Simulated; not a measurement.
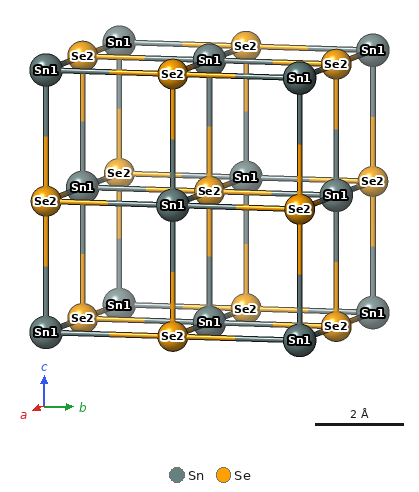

**Figure 1.** The starting structure (ball-and-stick view of the cell 4 times as large as that of the calculation, set on its symmetry axes, seen slightly off an axis; atoms are numbered from 1 in the order of the input).

**Geometry relaxation of SnSe**

- system: SnSe (Fm-3m, 2 atoms in the cell)
- method: DFT, PBEsol, PAW with the program's default frozen-core files, scalar-relativistic, no spin polarisation

The structure derives from an entry of the Crystallography Open Database. It belongs to a series of runs on one base structure; here: cell and atoms relaxed, PAW files. Figures and captions count atoms from 1; the log counts them from 0 in places.

## The program's output
```
Engine: dft, aarch64-unknown-linux-gnu
Pseudopotentials: kind: paw
Pseudopotential: Sn, paw, valence charge 14, recommended cutoff 420 eV (normal), Sn.paw
Pseudopotential: Se, paw, valence charge 16, recommended cutoff 420 eV (normal), Se.paw
Functional definition: PBEsol
  exchange = pbesol_x
  correlation = pbesol_c
Crystal: 2 atoms, lattice volume = 54.542 Å³
Basis set: ecut = 420 eV, 1067 PW (Γ), exchange–correlation on 60×60×60 points (8 copies of the dense FFT grid, shifted against one another)
Bands: 19, of which v1, the nominal top of the filled ones, is band 15 counted from 1 (14 counted from 0)
Symmetry: 48 space group operations
Space group: Fm-3m (ITA 225), of the structure as read, at distance tolerance 3.8e-5 Å
k-points: 29 of 512
Non-local potential: Sn, projectors of the file, l = 0: 2, l = 1: 2, l = 2: 2, l = 3: 2
Non-local potential: Se, projectors of the file, l = 0: 2, l = 1: 2, l = 2: 3, l = 3: 1
PAW form: soft (Blöchl's): semilocal exchange-correlation on the pseudo side does not see the compensation charge
PAW frozen core: Sn, regenerated for the run's functional, and the local potential with it (the file was generated under x = pbe(κ = 0.804, μ = 0.2195149727645171), c = pbe(β = 0.06672455060314922))
PAW frozen core: Se, regenerated for the run's functional, and the local potential with it (the file was generated under x = pbe(κ = 0.804, μ = 0.2195149727645171), c = pbe(β = 0.06672455060314922))
PAW one-centre angular grid: Sn, 590 points (default); XC on 64 Gauss nodes
PAW one-centre angular grid: Se, 590 points (default); XC on 64 Gauss nodes
Initial density: superposition of atomic densities (neutral atoms: chi_scale 0, normalization atom), corrected by the library's trained network
Initial wavefunctions: pseudopotential atomic-orbital guess
Functional: x = pbesol(κ = 0.804, μ = 0.12345679012345678), c = pbesol(β = 0.046)
SCF iter   1: F=—  HF=-11374.853754 eV  |F-HF|=—  |Δ(HF+E_count)|=         —  Δρ=2.69e-3  dr2=6.15e-3  ethr=1.77e-3  ⟨swp⟩=6.3  Hψ=2714  notcnv=0
preconditioner: auto → none  [insulator: Δε(μ)=0.675 eV  Ē_g=17.281 eV  σ=0.020 eV  W_gap=1.00  n_scr=14 (ndim 8)  ℏωp=22.5 eV  f_vac=0.016  D(μ)=0.00/eV (n_scr^D=0)  ε∞_Penn≈2.7]
SCF iter   2: F=—  HF=-11374.850475 eV  |F-HF|=—  |Δ(HF+E_count)|=   3.28e-3  Δρ=1.06e-3  dr2=6.51e-4  ethr=2.05e-5  ⟨swp⟩=2.1  Hψ=1059  notcnv=0
SCF iter   3: F=—  HF=-11374.850267 eV  |F-HF|=—  |Δ(HF+E_count)|=   2.09e-4  Δρ=3.29e-4  dr2=5.48e-5  ethr=2.17e-6  ⟨swp⟩=2.1  Hψ=985  notcnv=0
SCF iter   4: F=—  HF=-11374.850268 eV  |F-HF|=—  |Δ(HF+E_count)|=   1.47e-6  Δρ=1.42e-4  dr2=6.54e-6  ethr=1.83e-7  ⟨swp⟩=2.1  Hψ=983  notcnv=0
SCF iter   5: F=—  HF=-11374.850272 eV  |F-HF|=—  |Δ(HF+E_count)|=   3.78e-6  Δρ=2.98e-5  dr2=3.06e-7  ethr=2.18e-8  ⟨swp⟩=2.0  Hψ=969  notcnv=0
SCF iter   6: F=-11374.850272 eV  HF=-11374.850272 eV  |F-HF|=6.57e-8  |Δ(HF+E_count)|=   2.51e-7  Δρ=5.57e-6  dr2=1.50e-8  ethr=3.33e-10  ⟨swp⟩=4.7  Hψ=1993  notcnv=0
SCF 1 converged in 6 iterations: F = -11374.850272 eV  dr2 = 1.50e-8
  greatest PAW one-centre occupation: 1.000 electrons in one spin orbital (limit 2), on the Se atom at site 1 (counted from 0), in its partial waves of l = 2
relax step   1: F+E_penalty+E_count = -11374.85027161 eV  Δ(F+E_penalty+E_count) = +0.000e0 eV  max|allowed force component| = 1.262e-29 eV/Å  Δτ_max = 0.0000 Å  P = -1.937 GPa  Ω = 54.542 Å³  (6 SCF iters, dr2 threshold 1.00e-7 eV, accepted)
Crystal: 2 atoms, lattice volume = 51.653 Å³
Basis set: ecut = 420 eV, 965 PW (Γ), exchange–correlation on 60×60×60 points (8 copies of the dense FFT grid, shifted against one another)
Initial density: handed on by an earlier stage of this run
Initial wavefunctions: those handed on with the density
iter 1 solved again at ethr=1.53e-5 eV; its pass at ethr=3.10e-3 eV (dr2=4.59e-3 eV) is discarded
SCF iter   1: F=—  HF=-11374.861900 eV  |F-HF|=—  |Δ(HF+E_count)|=         —  Δρ=1.99e-3  dr2=4.39e-3  ethr=1.53e-5  ⟨swp⟩=1.2  Hψ=3260  notcnv=0
preconditioner: auto → none  [insulator: Δε(μ)=0.765 eV  Ē_g=17.530 eV  σ=0.020 eV  W_gap=1.00  n_scr=14 (ndim 8)  ℏωp=23.1 eV  f_vac=0.005  D(μ)=0.00/eV (n_scr^D=0)  ε∞_Penn≈2.7]
SCF iter   2: F=—  HF=-11374.860753 eV  |F-HF|=—  |Δ(HF+E_count)|=   1.15e-3  Δρ=9.24e-4  dr2=8.80e-4  ethr=1.46e-5  ⟨swp⟩=2.0  Hψ=687  notcnv=0
SCF iter   3: F=—  HF=-11374.860524 eV  |F-HF|=—  |Δ(HF+E_count)|=   2.29e-4  Δρ=1.02e-4  dr2=3.29e-6  ethr=2.93e-6  ⟨swp⟩=2.0  Hψ=764  notcnv=0
SCF iter   4: F=—  HF=-11374.860531 eV  |F-HF|=—  |Δ(HF+E_count)|=   6.92e-6  Δρ=3.25e-5  dr2=2.23e-7  ethr=1.10e-8  ⟨swp⟩=2.0  Hψ=983  notcnv=0
iter 5 did not close the SCF: its close was put off for the readings that it lacked (scf_convergence_deferred on its scf_iter line)
SCF iter   5: F=-11374.860531 eV  HF=-11374.860531 eV  |F-HF|=2.52e-9  |Δ(HF+E_count)|=   2.00e-7  Δρ=6.60e-6  dr2=1.72e-8  ethr=7.43e-10  ⟨swp⟩=2.0  Hψ=986  notcnv=0
SCF iter   6: F=-11374.860531 eV  HF=-11374.860531 eV  |F-HF|=2.13e-10  |Δ(HF+E_count)|=   6.32e-9  Δρ=1.26e-6  dr2=5.03e-10  ethr=5.73e-11  ⟨swp⟩=2.0  Hψ=1735  notcnv=0
SCF 2 converged in 6 iterations: F = -11374.860531 eV  dr2 = 5.03e-10
relax step   2: F+E_penalty+E_count = -11374.86053135 eV  Δ(F+E_penalty+E_count) = -1.026e-2 eV  max|allowed force component| = 1.920e-29 eV/Å  Δτ_max = 0.0000 Å  P = +0.994 GPa  Ω = 51.653 Å³  energy of the carried Pulay correction = +4.662e-4 eV  (6 SCF iters, dr2 threshold 2.00e-7 eV, accepted)
Crystal: 2 atoms, lattice volume = 52.598 Å³
iter 1 solved again at ethr=2.43e-6 eV; its pass at ethr=3.10e-3 eV (dr2=7.28e-4 eV) is discarded
SCF iter   1: F=—  HF=-11374.863235 eV  |F-HF|=—  |Δ(HF+E_count)|=         —  Δρ=6.79e-4  dr2=5.19e-4  ethr=2.43e-6  ⟨swp⟩=2.0  Hψ=3389  notcnv=0
preconditioner: auto → none  [insulator: Δε(μ)=0.744 eV  Ē_g=17.426 eV  σ=0.020 eV  W_gap=1.00  n_scr=14 (ndim 8)  ℏωp=22.9 eV  f_vac=0.010  D(μ)=0.00/eV (n_scr^D=0)  ε∞_Penn≈2.7]
SCF iter   2: F=—  HF=-11374.863097 eV  |F-HF|=—  |Δ(HF+E_count)|=   1.39e-4  Δρ=2.93e-4  dr2=6.52e-5  ethr=1.73e-6  ⟨swp⟩=2.0  Hψ=786  notcnv=0
SCF iter   3: F=—  HF=-11374.863078 eV  |F-HF|=—  |Δ(HF+E_count)|=   1.91e-5  Δρ=1.18e-4  dr2=8.38e-6  ethr=2.17e-7  ⟨swp⟩=2.4  Hψ=877  notcnv=0
SCF iter   4: F=—  HF=-11374.863078 eV  |F-HF|=—  |Δ(HF+E_count)|=   6.45e-8  Δρ=2.57e-5  dr2=3.98e-7  ethr=2.79e-8  ⟨swp⟩=2.0  Hψ=876  notcnv=0
SCF iter   5: F=-11374.863078 eV  HF=-11374.863078 eV  |F-HF|=4.03e-9  |Δ(HF+E_count)|=   5.25e-8  Δρ=5.69e-6  dr2=7.55e-9  ethr=6.67e-10  ⟨swp⟩=4.7  Hψ=1999  notcnv=0
SCF 3 converged in 5 iterations: F = -11374.863078 eV  dr2 = 7.55e-9
relax step   3: F+E_penalty+E_count = -11374.86307773 eV  Δ(F+E_penalty+E_count) = -2.546e-3 eV  max|allowed force component| = 8.020e-30 eV/Å  Δτ_max = 0.0000 Å  P = -0.061 GPa  Ω = 52.598 Å³  energy of the carried Pulay correction = +3.104e-4 eV  (5 SCF iters, dr2 threshold 2.00e-7 eV, accepted)
Crystal: 2 atoms, lattice volume = 52.542 Å³
iter 1 solved again at ethr=1.02e-8 eV; its pass at ethr=3.10e-3 eV (dr2=3.05e-6 eV) is discarded
SCF iter   1: F=—  HF=-11374.863098 eV  |F-HF|=—  |Δ(HF+E_count)|=         —  Δρ=3.81e-5  dr2=1.69e-6  ethr=1.02e-8  ⟨swp⟩=2.0  Hψ=3083  notcnv=0
preconditioner: auto → none  [insulator: Δε(μ)=0.748 eV  Ē_g=17.441 eV  σ=0.020 eV  W_gap=1.00  n_scr=14 (ndim 8)  ℏωp=22.9 eV  f_vac=0.009  D(μ)=0.00/eV (n_scr^D=0)  ε∞_Penn≈2.7]
SCF iter   2: F=—  HF=-11374.863098 eV  |F-HF|=—  |Δ(HF+E_count)|=   6.54e-7  Δρ=1.76e-5  dr2=3.36e-7  ethr=5.64e-9  ⟨swp⟩=1.3  Hψ=564  notcnv=0
iter 3 did not close the SCF: its close was put off for the readings that it lacked (scf_convergence_deferred on its scf_iter line)
SCF iter   3: F=-11374.863098 eV  HF=-11374.863098 eV  |F-HF|=4.37e-11  |Δ(HF+E_count)|=   9.76e-8  Δρ=1.80e-6  dr2=8.83e-10  ethr=1.12e-9  ⟨swp⟩=2.0  Hψ=651  notcnv=0
iter 4 did not close the SCF: its close was put off for the readings that it lacked (scf_convergence_deferred on its scf_iter line)
SCF iter   4: F=-11374.863098 eV  HF=-11374.863098 eV  |F-HF|=2.18e-11  |Δ(HF+E_count)|=  7.82e-10  Δρ=6.00e-7  dr2=7.39e-11  ethr=2.94e-12  ⟨swp⟩=2.0  Hψ=986  notcnv=0
iter 5 did not close the SCF: its close was put off for the readings that it lacked (scf_convergence_deferred on its scf_iter line)
SCF iter   5: F=-11374.863098 eV  HF=-11374.863098 eV  |F-HF|=3.64e-12  |Δ(HF+E_count)|=  6.18e-11  Δρ=1.46e-7  dr2=6.72e-12  ethr=1.00e-12  ⟨swp⟩=2.7  Hψ=982  notcnv=0
SCF iter   6: F=-11374.863098 eV  HF=-11374.863098 eV  |F-HF|=5.46e-12  |Δ(HF+E_count)|=  3.64e-12  Δρ=3.19e-8  dr2=3.60e-13  ethr=1.00e-12  ⟨swp⟩=1.4  Hψ=1240  notcnv=0
SCF 4 converged in 6 iterations: F = -11374.863098 eV  dr2 = 3.60e-13
relax step   4: F+E_penalty+E_count = -11374.86309771 eV  Δ(F+E_penalty+E_count) = -1.998e-5 eV  max|allowed force component| = 7.231e-30 eV/Å  Δτ_max = 0.0000 Å  P = -0.002 GPa  Ω = 52.542 Å³  energy of the carried Pulay correction = +3.195e-4 eV  (6 SCF iters, dr2 threshold 9.34e-9 eV, accepted)
Initial wavefunctions: pseudopotential atomic-orbital guess (no wavefunctions were taken with the density)
iter 1 solved again at ethr=6.45e-8 eV; its pass at ethr=3.10e-3 eV (dr2=1.94e-5 eV) is discarded
SCF iter   1: F=—  HF=-11374.862782 eV  |F-HF|=—  |Δ(HF+E_count)|=         —  Δρ=3.11e-5  dr2=7.54e-8  ethr=6.45e-8  ⟨swp⟩=3.0  Hψ=4267  notcnv=0
preconditioner: auto → none  [insulator: Δε(μ)=0.748 eV  Ē_g=17.440 eV  σ=0.020 eV  W_gap=1.00  n_scr=14 (ndim 8)  ℏωp=22.9 eV  f_vac=0.007  D(μ)=0.00/eV (n_scr^D=0)  ε∞_Penn≈2.7]
SCF iter   2: F=—  HF=-11374.862783 eV  |F-HF|=—  |Δ(HF+E_count)|=   6.35e-7  Δρ=1.51e-5  dr2=2.14e-8  ethr=2.51e-10  ⟨swp⟩=2.0  Hψ=986  notcnv=0
SCF iter   3: F=—  HF=-11374.862783 eV  |F-HF|=—  |Δ(HF+E_count)|=   3.39e-8  Δρ=4.05e-6  dr2=1.28e-9  ethr=7.13e-11  ⟨swp⟩=2.0  Hψ=678  notcnv=0
SCF iter   4: F=—  HF=-11374.862783 eV  |F-HF|=—  |Δ(HF+E_count)|=   3.47e-9  Δρ=4.54e-7  dr2=4.15e-11  ethr=4.25e-12  ⟨swp⟩=2.4  Hψ=940  notcnv=0
iter 5 did not close the SCF: its close was put off for the readings that it lacked (scf_convergence_deferred on its scf_iter line)
SCF iter   5: F=-11374.862783 eV  HF=-11374.862783 eV  |F-HF|=3.64e-12  |Δ(HF+E_count)|=  2.36e-11  Δρ=1.64e-8  dr2=1.36e-13  ethr=1.00e-12  ⟨swp⟩=1.0  Hψ=551  notcnv=0
SCF iter   6: F=-11374.862783 eV  HF=-11374.862783 eV  |F-HF|=7.28e-12  |Δ(HF+E_count)|=  1.82e-12  Δρ=5.61e-9  dr2=8.42e-15  ethr=1.00e-12  ⟨swp⟩=3.9  Hψ=2125  notcnv=0
SCF 5 converged in 6 iterations: F = -11374.862783 eV  dr2 = 8.42e-15
relax step   5: F+E_penalty+E_count = -11374.86278290 eV  Δ(F+E_penalty+E_count) = +3.148e-4 eV  max|allowed force component| = 5.325e-30 eV/Å  Δτ_max = 0.0000 Å  P = -0.002 GPa  Ω = 52.542 Å³  stress off target by 2.40e-3 GPa  SCF on the basis re-selected at this cell (its energy is not comparable with the rows above)  (6 SCF iters)
```

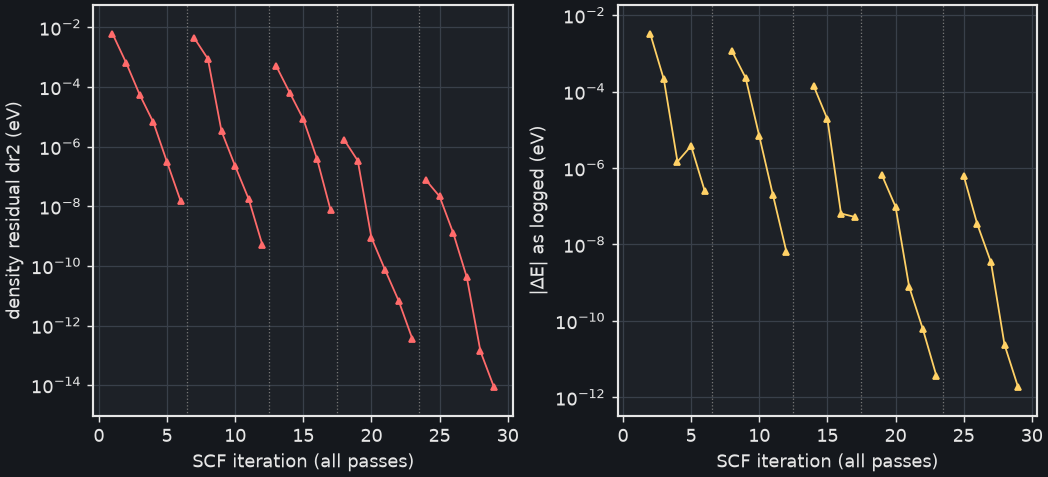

**Figure 2.** Convergence of the self-consistent field: density residual dr2 and size of the energy change against the SCF iteration. The dotted lines part the SCF passes of the relaxation: geometry steps, rejected trials and re-solves on a re-selected basis. The 5 passes take 5 to 6 iterations each, 29 in all.

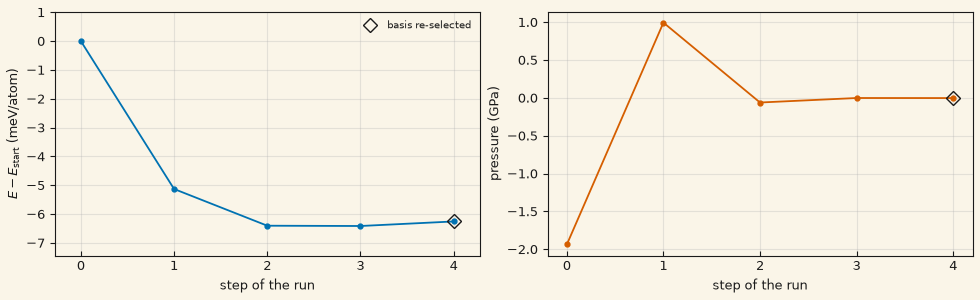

**Figure 3.** Progress of the relaxation, step by step (the first geometry is step 0 here and step 1 in the log).

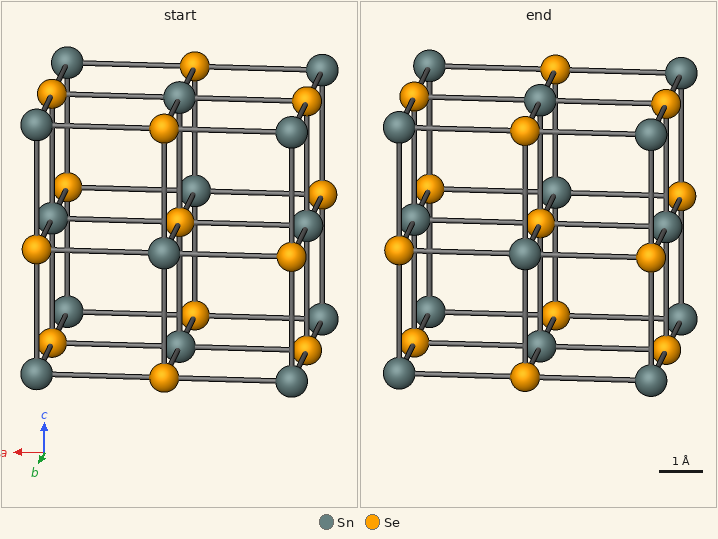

**Figure 4.** Before (left) and after (right) the relaxation, at one scale (ball-and-stick view of the cell 4 times as large as that of the calculation, set on its symmetry axes, seen at an oblique angle). The energy falls by 6.4 meV per atom in 3 geometry steps. All forces vanish by symmetry, so only the cell relaxes. The pressure goes from −1.94 to 0.00 GPa. The atoms keep their places relative to the cell (all moves are under 0.005 Å). The drawn cell changes as follows: a = b = c 6.020 → 5.946 Å (−1.2 %); the volume changes by −3.7 %. Among the contacts that change: Sn1–Se2 3.010 → 2.973 Å. The space group stays Fm-3m (No. 225). A last SCF at the same geometry on a re-selected plane-wave basis shifts the energy by +0.2 meV per atom. (Atoms are counted from 1 in the order of the input.)

```
basis re-selected at this cell: Δ(F+E_penalty+E_count) = +3.148e-4 eV, ΔP = -0.001 GPa vs the last step (what re-selecting the basis moved, of the pressure what is left beyond the Pulay correction that the steps carried, after the strain that the cell walked since its last selection, with what the two solves' SCF thresholds leave and, on support functions, any second-order correction that the steps lacked; it is no measure of the basis error at this ecutwfc). This SCF's stress stands 2.40e-3 GPa from its target on what of the cell is left free (relax.cell.stress_tol is 5.00e-2 GPa) and its largest allowed force component is 5.32e-30 eV/Å (relax.f_tol is 5.00e-3 eV/Å): within both
SCF converged after 6 iterations
Free energy (F): -11374.862783 eV
Harris-Foulkes:  -11374.862783 eV  (|F-HF|=7.28e-12)
Internal energy: -11374.862783 eV  (E = F + TS)
E sigma→0 (E₀):  -11374.862783 eV
Fermi energy:    9.729736 eV
--- Per-component energies (eV) ---
  E_band       = -466.221705
  E_kinetic    = 304.207023
  E_local      = -3266.293794  (includes V_loc(G=0)·N_el)
  E_nonlocal   = -623.564896
  E_hartree    = 1723.324161
  E_xc         = -483.656168
  E_vxc        = -196.005865  (∫ρ·V_xc dr)
  E_paw        = -5929.417529  (= ΣΔE_a)
  E_vpaw       = -131.211929  (= ΣTr[D̂ρ^β])
  E_aug_tail   = -0.000567  (compensation charges beyond the density's cutoff)
  E_ewald      = -3100.754302
  E_core_change = 1.293290  (= ΣΔE_core)
  E_smearing   = -0.000000  (= −TS)
  E_closure    = 0.000000  (closes the sum)
  Σ components = -11374.862783   (vs F -11374.862783, Δ=0.00e0)
--- Forces (eV/Å), atoms counted from 1 ---
  atom   1  Sn    -0.00000000     0.00000000     0.00000000
  atom   2  Se     0.00000000    -0.00000000     0.00000000
  max |Σ_I F_I| component: 8.28e-30 eV/Å
--- Stress (GPa, compression-positive) ---
       -0.002398      -0.000000      -0.000000
       -0.000000      -0.002398       0.000000
       -0.000000      -0.000000      -0.002398
  P = ⅓ Tr σ = -0.0024 GPa (-0.024 kbar)
--- Relaxed structure (4 steps of the walk, 4 accepted, 1 SCFs on fresh bases) ---
  F+E_penalty+E_count = -11374.86278290 eV   max|allowed force component| = 5.325e-30 eV/Å   (the final SCF, on the basis selected at the relaxed cell)
  cell:  # Å, volume = 52.5421 Å³
    - [-3.3119918213821335e-34, 2.97275466587459, 2.97275466587459]
    - [2.97275466587459, -7.260905146876215e-34, 2.97275466587459]
    - [2.97275466587459, 2.97275466587459, -3.694144723849302e-34]
  atoms:
    - { symbol: Sn, position: [5.896052131345631e-47, -3.9990239709640534e-36, -1.19970719127818e-35] }
    - { symbol: Se, position: [0.5, 0.5, 0.5] }
```

## Trajectory as extended XYZ (Å, eV, eV/Å), 5 frames, from step=1 to step=5
```
2
Lattice="0.0000 3.0100 3.0100 3.0100 0.0000 3.0100 3.0100 3.0100 0.0000" Properties=species:S:1:pos:R:3:forces:R:3 step=1 energy=-11374.85027 pressure_GPa=-1.94
Sn    0.0000    0.0000    0.0000    0.0000   0.0000   0.0000
Se    3.0100    3.0100    3.0100    0.0000   0.0000   0.0000
2
Lattice="0.0000 2.9559 2.9559 2.9559 0.0000 2.9559 2.9559 2.9559 0.0000" Properties=species:S:1:pos:R:3:forces:R:3 step=2 energy=-11374.86053 pressure_GPa=0.99
Sn    0.0000    0.0000    0.0000    0.0000   0.0000   0.0000
Se    2.9559    2.9559    2.9559    0.0000   0.0000   0.0000
2
Lattice="0.0000 2.9738 2.9738 2.9738 0.0000 2.9738 2.9738 2.9738 0.0000" Properties=species:S:1:pos:R:3:forces:R:3 step=3 energy=-11374.86308 pressure_GPa=-0.06
Sn    0.0000    0.0000    0.0000    0.0000   0.0000   0.0000
Se    2.9738    2.9738    2.9738    0.0000   0.0000   0.0000
2
Lattice="0.0000 2.9728 2.9728 2.9728 0.0000 2.9728 2.9728 2.9728 0.0000" Properties=species:S:1:pos:R:3:forces:R:3 step=4 energy=-11374.86310 pressure_GPa=-0.00
Sn    0.0000    0.0000    0.0000    0.0000   0.0000   0.0000
Se    2.9728    2.9728    2.9728    0.0000   0.0000   0.0000
2
Lattice="0.0000 2.9728 2.9728 2.9728 0.0000 2.9728 2.9728 2.9728 0.0000" Properties=species:S:1:pos:R:3:forces:R:3 step=5 energy=-11374.86278 pressure_GPa=-0.00
Sn    0.0000    0.0000    0.0000    0.0000   0.0000   0.0000
Se    2.9728    2.9728    2.9728    0.0000   0.0000   0.0000
```

The run was set up as follows.

## Input
```yaml
crystal:
  lattice:
    - [0.0, 3.01, 3.01]
    - [3.01, 0.0, 3.01]
    - [3.01, 3.01, 0.0]
  atoms:
    - { symbol: Sn, position: [0.0, 0.0, 0.0] }
    - { symbol: Se, position: [0.5, 0.5, 0.5] }
kpoints:
  mp_grid: { grid: [8, 8, 8] }
scf:
  occupations: { method: fermi_dirac, width: 0.02 }
hamiltonian:
  xc: pbesol
  pseudopotentials: { kind: paw }
output:
  forces: true
  stress: true
relax:
  f_tol: 0.005
  max_steps: 50
  cell: {}
```

Run as:
```bash
dft run input.yaml --threads 1 --pin off --max-ram 2048MiB --backend cpu --events-out ev --progress --plain --runs-dir out
```

## Key numbers

| quantity | value |
| --- | --- |
| outcome | converged |
| space group (tolerance 0.01 Å) | Fm-3m (225) |
| electrons treated | 30 |
| free energy | −11374.8628 eV |
| Fermi energy | 9.730 eV |
| pressure | 0.00 GPa |
| final volume | 52.54 Å³ |
| largest force (length of the vector) at the end | under 0.001 eV/Å |
| final cell | a = 4.204 Å, b = 4.204 Å, c = 4.204 Å, α = 60.00°, β = 60.00°, γ = 60.00° |
| hardware | 1 thread of Arm Neoverse V1, 112 GiB of memory available, shared host |
| wall time | 8.6 s |
| peak memory | 0.34 GiB |
